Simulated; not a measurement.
# Infrared spectrum of ZnSe from first principles

Stilleite (ZnSe) in the cubic space group F4̄3m, a = 5.733 Å. Zone-centre modes computed with PBE by linear response (a plane-wave cutoff of 420 eV and 8 × 8 × 8 k-points), at the computed lattice constants. Each line is drawn with a width of 12 cm⁻¹, chosen for the plot; the lines are those of transverse modes, and the longitudinal ones of polar modes lie higher.

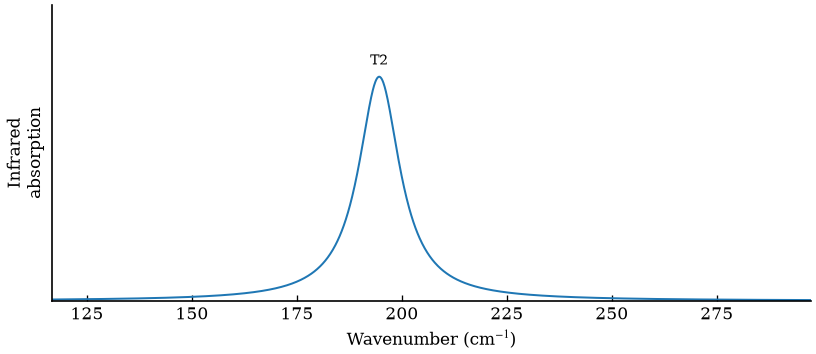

With two atoms in the primitive cell there are 3 optical modes. The two transverse ones lie at 194.6 cm⁻¹; the longitudinal one is lifted by its electric field. The vibrations raise the dielectric constant from 7.37 (electrons alone) to 10.80. By the Lyddane–Sachs–Teller relation the longitudinal partner of the single infrared mode then lies at 235 cm⁻¹.

Run time: 19 s on 4 threads of Intel Xeon 6975P-C (Granite Rapids), shared host (DFPT phonons, PBE, ZnSe, 2 atoms, k-mesh 8×8×8, cutoff 420 eV).
